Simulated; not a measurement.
EuN: single-point calculation

EuN (Fm-3m, 2 atoms in the cell), computed with DFT, PBE, PAW with the program's default frozen-core files, scalar-relativistic, no spin polarisation.

The structure derives from an entry of the Crystallography Open Database. It belongs to a series of runs on one base structure; here: no spin polarisation, PAW files.

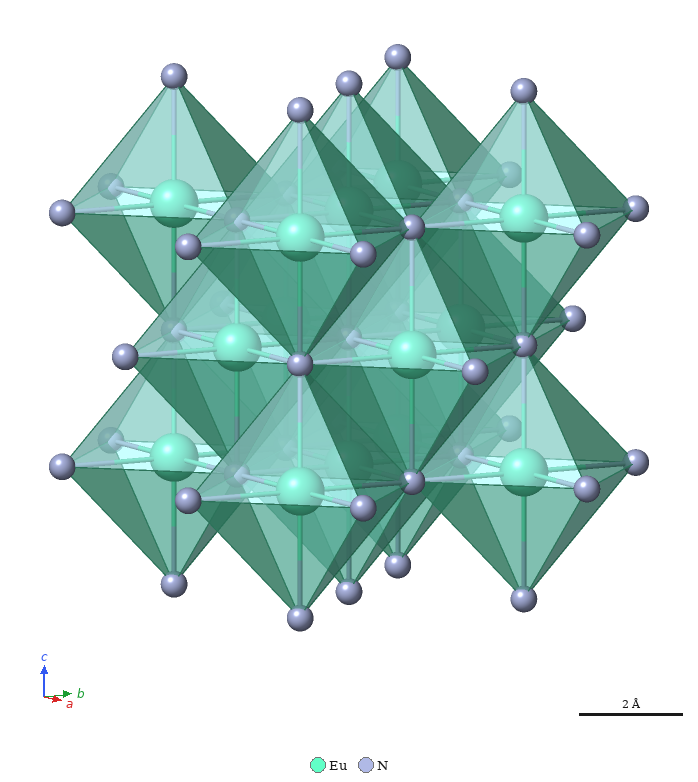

**Figure 1.** The input geometry (polyhedral view of the cell 4 times as large as that of the calculation, set on its symmetry axes, seen at an oblique angle; polyhedra are completed across the faces of the cell).

### Input file
```yaml
crystal:
  lattice:
    - [0.0, 2.507, 2.507]
    - [2.507, 0.0, 2.507]
    - [2.507, 2.507, 0.0]
  atoms:
    - { symbol: Eu, position: [0.0, 0.0, 0.0] }
    - { symbol: "N", position: [0.5, 0.5, 0.5] }
kpoints:
  mp_grid: { grid: [11, 11, 11] }
scf:
  occupations: { method: fermi_dirac, width: 0.05 }
hamiltonian:
  xc: pbe
  pseudopotentials: { kind: paw }
output:
  forces: true
  stress: true
  eigenvalues: true
  populations: true
  dos: { projected: true, de: 0.1, e_range: [-8, 5] }
  write_density: true
  write_potential: true
  elf: true
  volumetric_format: npy
```

Run on 1 thread of Intel Xeon @ 2.50GHz (Skylake/Cascade Lake), 12 GiB of memory available, shared host.

Run as:
```bash
dft run input.yaml --threads 1 --pin off --max-ram 3072MiB --backend cpu --events-out ev --progress --plain --runs-dir out
```

### What the program printed
```
Eu: projections on atomic orbitals take those of the free atom [Kr 4d10] 4f7 5s2 5p6 5d0 6s2, of charge +0.00 (hamiltonian.pseudopotentials.projection_atoms); the dataset's partial waves leave at most 1.0e-3 of an orbital's norm unspanned inside its sphere
band count auto-derived: 18 (N_el = 22.0; filled up to band 11; 15 by the electrons, moments and atoms)
Engine: dft, x86_64-unknown-linux-gnu
Pseudopotentials: kind: paw
Pseudopotential: Eu, paw, valence charge 17, recommended cutoff 420 eV (normal), Eu.paw
Pseudopotential: N, paw, valence charge 5, recommended cutoff 420 eV (normal), N.paw
Functional definition: PBE
  parameter kappa = 0.804
  parameter beta = 0.06672455060314922
  exchange = pbe_x(kappa = kappa, mu = beta*pi^2/3)
  correlation = pbe_c(beta = beta)
Crystal: 2 atoms, lattice volume = 31.513 Å³
Basis set: ecut = 420 eV, 609 PW (Γ), exchange–correlation on 48×48×48 points (8 copies of the dense FFT grid, shifted against one another)
Bands: 18, of which v1, the nominal top of the filled ones, is band 11 counted from 1 (10 counted from 0)
Symmetry: 48 space group operations
Space group: Fm-3m (ITA 225), of the structure as read, at distance tolerance 3.2e-5 Å
k-points: 56 of 1331
Non-local potential: Eu, projectors of the file, l = 0: 3, l = 1: 2, l = 2: 2, l = 3: 3
Non-local potential: N, projectors of the file, l = 0: 2, l = 1: 2, l = 2: 1
PAW form: soft (Blöchl's): semilocal exchange-correlation on the pseudo side does not see the compensation charge
PAW one-centre angular grid: Eu, 590 points (default); XC on 64 Gauss nodes
PAW one-centre angular grid: N, 110 points (default); XC on 64 Gauss nodes
Initial density: superposition of atomic densities (neutral atoms: chi_scale 0, normalization atom), corrected by the library's trained network
Initial wavefunctions: pseudopotential atomic-orbital guess
Functional: x = pbe(κ = 0.804, μ = 0.2195149727645171), c = pbe(β = 0.06672455060314922)
SCF iter   1: F=—  HF=-9146.342725 eV  |F-HF|=—  |Δ(HF+E_count)|=         —  Δρ=8.29e-3  dr2=1.54e-2  ethr=1.77e-3  ⟨swp⟩=5.6  Hψ=4752  notcnv=0
preconditioner: auto → Kerker (q_TF=auto, 2.570 Å⁻¹)  [metal: Δε(μ)=0.000 eV  Ē_g=9.906 eV  σ=0.050 eV  W_gap=0.00  n_scr=14 (ndim 8)  ℏωp=29.6 eV  f_vac=0.000  D(μ)=33.80/eV (n_scr^D=1458)]
SCF iter   2: F=—  HF=-9146.342776 eV  |F-HF|=—  |Δ(HF+E_count)|=   5.14e-5  Δρ=4.37e-3  dr2=3.71e-3  ethr=7.01e-5  ⟨swp⟩=1.5  Hψ=1537  notcnv=0
SCF iter   3: F=—  HF=-9146.344922 eV  |F-HF|=—  |Δ(HF+E_count)|=   2.15e-3  Δρ=1.97e-3  dr2=3.49e-4  ethr=1.69e-5  ⟨swp⟩=1.3  Hψ=1044  notcnv=0
SCF iter   4: F=—  HF=-9146.346971 eV  |F-HF|=—  |Δ(HF+E_count)|=   2.05e-3  Δρ=3.58e-3  dr2=6.94e-4  ethr=1.59e-6  ⟨swp⟩=2.4  Hψ=1648  notcnv=0
SCF iter   5: F=—  HF=-9146.346459 eV  |F-HF|=—  |Δ(HF+E_count)|=   5.12e-4  Δρ=8.49e-4  dr2=2.04e-4  ethr=1.59e-6  ⟨swp⟩=1.1  Hψ=1013  notcnv=0
SCF iter   6: F=—  HF=-9146.346436 eV  |F-HF|=—  |Δ(HF+E_count)|=   2.26e-5  Δρ=1.02e-4  dr2=4.56e-6  ethr=9.26e-7  ⟨swp⟩=1.0  Hψ=1008  notcnv=0
SCF iter   7: F=—  HF=-9146.346425 eV  |F-HF|=—  |Δ(HF+E_count)|=   1.13e-5  Δρ=4.69e-5  dr2=9.72e-7  ethr=2.07e-8  ⟨swp⟩=2.0  Hψ=1676  notcnv=0
SCF iter   8: F=—  HF=-9146.346425 eV  |F-HF|=—  |Δ(HF+E_count)|=   6.71e-8  Δρ=2.01e-5  dr2=1.09e-7  ethr=4.42e-9  ⟨swp⟩=2.2  Hψ=1732  notcnv=0
SCF iter   9: F=-9146.346425 eV  HF=-9146.346425 eV  |F-HF|=1.34e-9  |Δ(HF+E_count)|=   1.01e-8  Δρ=2.60e-6  dr2=1.54e-9  ethr=4.55e-10  ⟨swp⟩=9.5  Hψ=6823  notcnv=0
SCF 1 converged in 9 iterations: F = -9146.346425 eV  dr2 = 1.54e-9
  greatest PAW one-centre occupation: 0.991 electrons in one spin orbital (limit 2), on the Eu atom at site 0 (counted from 0), in its partial waves of l = 0
```

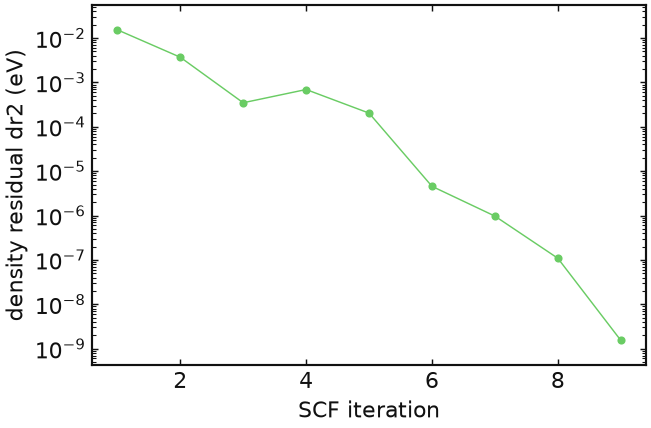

**Figure 2.** Convergence of the self-consistent field: density residual dr2 against the SCF iteration. The residual falls almost steadily, with no more than small rises.

```
SCF converged after 9 iterations
Free energy (F): -9146.346425 eV
Harris-Foulkes:  -9146.346425 eV  (|F-HF|=1.34e-9)
Internal energy: -9146.088013 eV  (E = F + TS)
E sigma→0 (E₀):  -9146.217219 eV
Entropy (-TS):   -0.258413 eV (-129.206 meV/atom)
Fermi energy:    14.011169 eV
--- Per-component energies (eV) ---
  E_band       = 75.353464
  E_kinetic    = 502.030215
  E_local      = -1703.095598  (includes V_loc(G=0)·N_el)
  E_nonlocal   = 474.315773
  E_hartree    = 648.908995
  E_xc         = -248.076399
  E_vxc        = -292.976508  (∫ρ·V_xc dr)
  E_paw        = -6486.903997  (= ΣΔE_a)
  E_vpaw       = -202.737082  (= ΣTr[D̂ρ^β])
  E_aug_tail   = 0.000091  (compensation charges beyond the density's cutoff)
  E_ewald      = -2333.267092
  E_smearing   = -0.258413  (= −TS)
  E_closure    = -0.000000  (closes the sum)
  Σ components = -9146.346425   (vs F -9146.346425, Δ=0.00e0)
--- Forces (eV/Å), atoms counted from 1 ---
  atom   1  Eu    -0.00000000     0.00000000     0.00000000
  atom   2  N      0.00000000    -0.00000000     0.00000000
  max |Σ_I F_I| component: 6.25e-30 eV/Å
--- Stress (GPa, compression-positive) ---
       -8.953159       0.000000      -0.000000
       -0.000000      -8.953159       0.000000
       -0.000000      -0.000000      -8.953159
  P = ⅓ Tr σ = -8.9532 GPa (-89.532 kbar)
--- Band table (eV; the first three rows and the last of 56) ---
  k-point 0: bands = ["-26.2651", "-4.5518", "-4.5518", "-4.5518", "0.8786", "12.5090", "12.5090", "12.5090", "13.8596", "14.1167", "14.1167", "14.1167", "15.2050", "15.2050", "15.2050", "17.1233", "17.1233", "17.1233"]
  k-point 1: bands = ["-26.2556", "-4.7023", "-4.5602", "-4.5602", "1.0501", "12.2879", "12.4292", "12.4292", "13.8604", "14.0903", "14.0903", "14.1174", "14.9021", "14.9839", "14.9839", "17.2460", "17.3593", "17.3593"]
  k-point 2: bands = ["-26.2298", "-5.0691", "-4.5823", "-4.5823", "1.4753", "11.6923", "12.2011", "12.2011", "13.8664", "14.0302", "14.0302", "14.1192", "14.4916", "14.5922", "14.5922", "17.5232", "17.9748", "17.9748"]
  k-point 55: bands = ["-26.1048", "-5.3494", "-5.3463", "-5.0383", "1.7283", "11.3595", "12.3985", "12.5119", "13.9165", "13.9197", "13.9909", "13.9968", "14.0777", "14.1750", "14.2295", "17.6438", "18.4977", "21.4386"]
--- Löwdin populations: 2 sites ---
  site symbol       q [e]
     0     Eu     16.6061
     1      N      5.3649
  spilling = 0.001319 (of n_electrons = 22.000000)
```

### File rho_z.tsv
```
# z_ang	rho[e/angstrom^3]
# format = dft-planar-average/11
# lattice	0.000000000	2.507000000	2.507000000
# lattice	2.507000000	0.000000000	2.507000000
# lattice	2.507000000	2.507000000	0.000000000
# sites	2
# site	63	0.000000000	0.000000000	0.000000000
# site	7	2.507000000	2.507000000	2.507000000
0.000000	1.345335e0
0.147726	1.286338e0
0.295453	1.132728e0
0.443179	9.357417e-1
0.590906	7.421197e-1
0.738632	5.814795e-1
0.886358	4.702324e-1
1.034085	4.152190e-1
1.181811	4.130130e-1
1.329538	4.470421e-1
1.477264	4.910234e-1
1.624990	5.228962e-1
1.772717	5.338634e-1
1.920443	5.228962e-1
2.068169	4.910234e-1
2.215896	4.470421e-1
2.363622	4.130130e-1
2.511349	4.152190e-1
2.659075	4.702324e-1
2.806801	5.814795e-1
2.954528	7.421197e-1
3.102254	9.357417e-1
3.249981	1.132728e0
3.397707	1.286338e0
```

### File v_z.tsv
```
# z_ang	v_es[eV]	v_tot[eV]
# format = dft-planar-average/11
# xc	pbe
# density_cutoff_ev	1680
# datasets	Eu=:simpson_from_first_knot:soft	N=:simpson_from_first_knot:soft
# lattice	0.000000000	2.507000000	2.507000000
# lattice	2.507000000	0.000000000	2.507000000
# lattice	2.507000000	2.507000000	0.000000000
# sites	2
# site	63	0.000000000	0.000000000	0.000000000
# site	7	2.507000000	2.507000000	2.507000000
0.000000	7.266717e-1	-1.156535e1
0.147726	1.077769e0	-1.118493e1
0.295453	2.079121e0	-1.008281e1
0.443179	3.606897e0	-8.367154e0
0.590906	5.466780e0	-6.246036e0
0.738632	7.451019e0	-3.964829e0
0.886358	9.228025e0	-1.909851e0
1.034085	1.035049e1	-5.828442e-1
1.181811	1.065953e1	-1.501171e-1
1.329538	1.032571e1	-4.268395e-1
1.477264	9.722551e0	-1.027680e0
1.624990	9.209743e0	-1.552676e0
1.772717	9.014805e0	-1.749975e0
1.920443	9.209743e0	-1.552676e0
2.068169	9.722551e0	-1.027680e0
2.215896	1.032571e1	-4.268395e-1
2.363622	1.065953e1	-1.501171e-1
2.511349	1.035049e1	-5.828442e-1
2.659075	9.228025e0	-1.909851e0
2.806801	7.451019e0	-3.964829e0
2.954528	5.466780e0	-6.246036e0
3.102254	3.606897e0	-8.367154e0
3.249981	2.079121e0	-1.008281e1
3.397707	1.077769e0	-1.118493e1
```

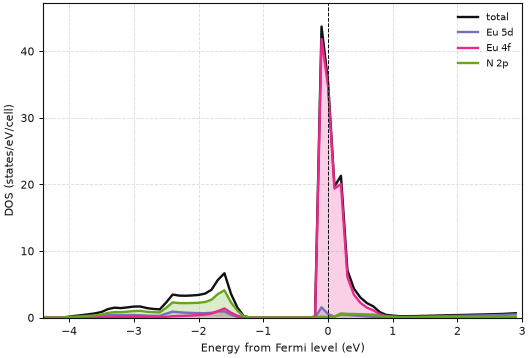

**Figure 3.** Density of states (projected on Löwdin-orthogonalised atomic shells), with energies from the Fermi level. There are states at the Fermi level: a metal at this level of theory. The fall to zero at the top of the window marks the end of the computed bands.

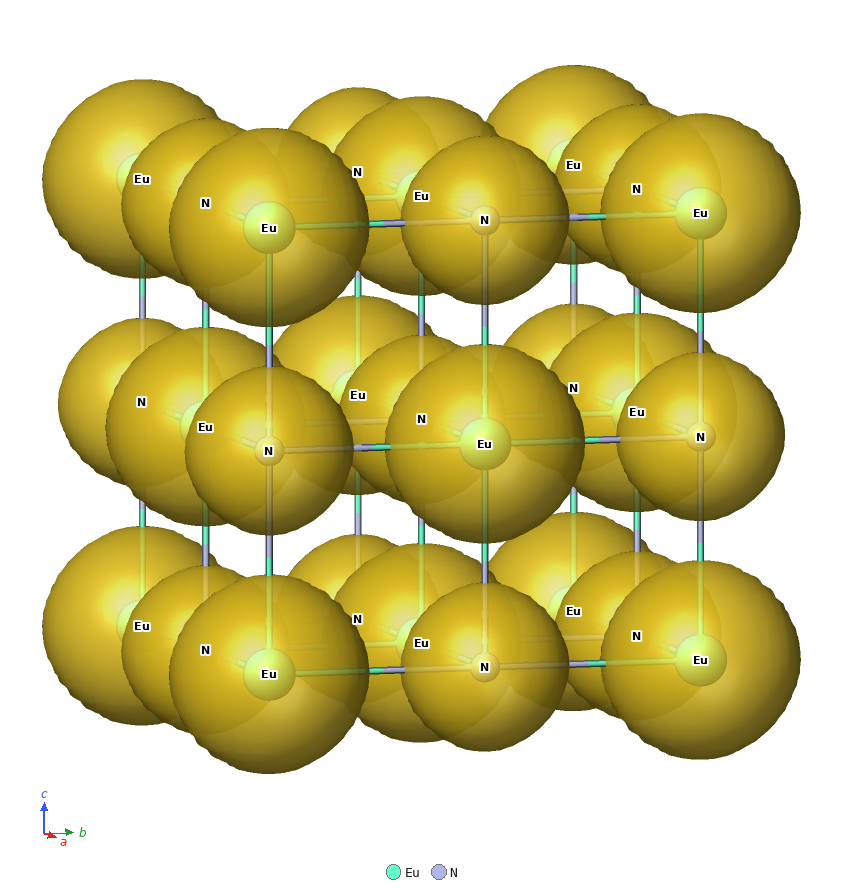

**Figure 4.** Isosurface of the valence electron density at 0.5 e/Å³ (yellow), seen slightly off an axis. Sticks mark near contacts. The outline is the cell set on symmetry axes. At this value the density breaks into separate islands; it holds about 80 % of the electrons treated as valence (semicore included). It is pinched off along the Eu–N (2.51 Å) contacts. On the grid the lowest density along these lines, outside the cores, is 0.34 e/Å³ (Eu–N, 2.51 Å). Core electrons are frozen (PAW), so the fields are smoothed inside the atomic spheres.

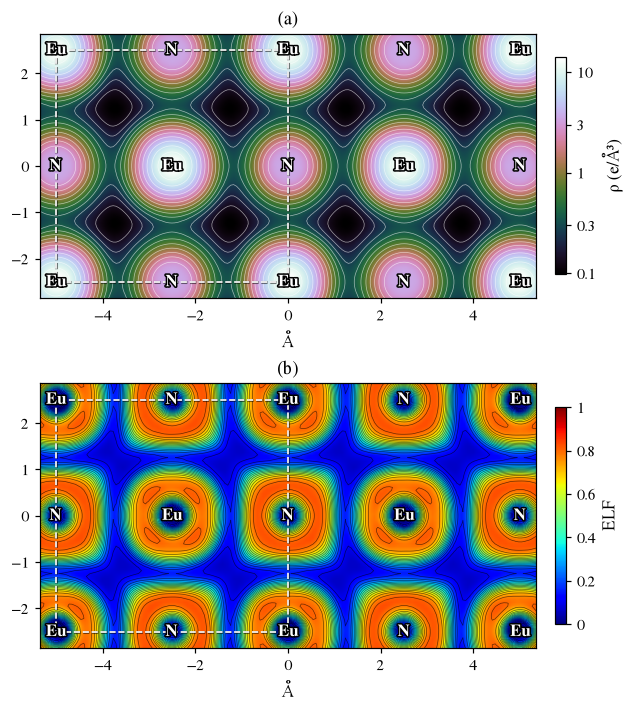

**Figure 5.** (a) valence charge density (pseudo); (b) ELF on the (001) plane of the conventional cell. Atoms in the plane: Eu and N. Eu–N (2.51 Å): the density is about 0.35 e/Å³ at the midpoint; the ELF peaks at about 0.80 in the valence shell of N, 0.7 Å from its nucleus, and drops to about 0.15 between the two atoms (no shared pair; the contact is polar). Away from the nuclei the density in this plane falls to 0.1 e/Å³ at its lowest. The strong features right at Eu lie inside the PAW spheres (semicore, d or f shells) and say nothing about bonding.

### Results in brief

- outcome: converged
- space group (tolerance 0.01 Å): Fm-3m (225)
- electrons treated: 22
- free energy: −9146.3464 eV
- Fermi energy: 14.011 eV
- pressure: −8.95 GPa
- electronic character: metal
- largest force (length of the vector): under 0.001 eV/Å
- wall time: 3.8 s
- peak memory: 0.39 GiB

### Notes

The f shell of Eu is treated without spin polarisation, U or a localised state, so a metallic result may be an artefact of the set-up. The cell is under a tension of 9.0 GPa at this level, so it is not at its equilibrium volume.
